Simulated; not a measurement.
# Energy along a hop: V_P in P₄Ru

A P vacancy in P₄Ru (P2₁/c), in a supercell of 120 atoms with charge +1. A path for a P atom between two relaxed sites was found by the nudged elastic band method with three images, the highest of which climbs to the saddle (PBEsol). Points are images; the line only guides the eye.

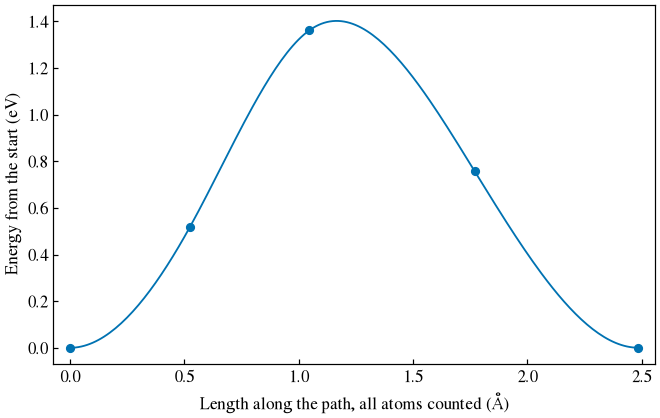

The barrier is 1.36 eV, the same both ways to within 0.01 eV. At the highest image the moving P atom is 2.34 Å from its nearest neighbour, a P atom, against 2.19 Å at the start. With an assumed attempt frequency of 10¹³ per second, that means about 27000 hops per second at 800 K. No image-charge correction is applied; it largely cancels along a path at fixed charge. Whether P₄Ru takes this structure at room conditions isn't tested here.

Unless a measurement is named, the values are calculated.

Measured cost: 22 s on 1 × NVIDIA GB200 (shared by up to 2 runs) with 32 threads of Arm Neoverse V2, shared host (nudged elastic band, PBEsol, P95Ru24, 119 atoms, charge +1, k-mesh 1×1×1, cutoff 420 eV).
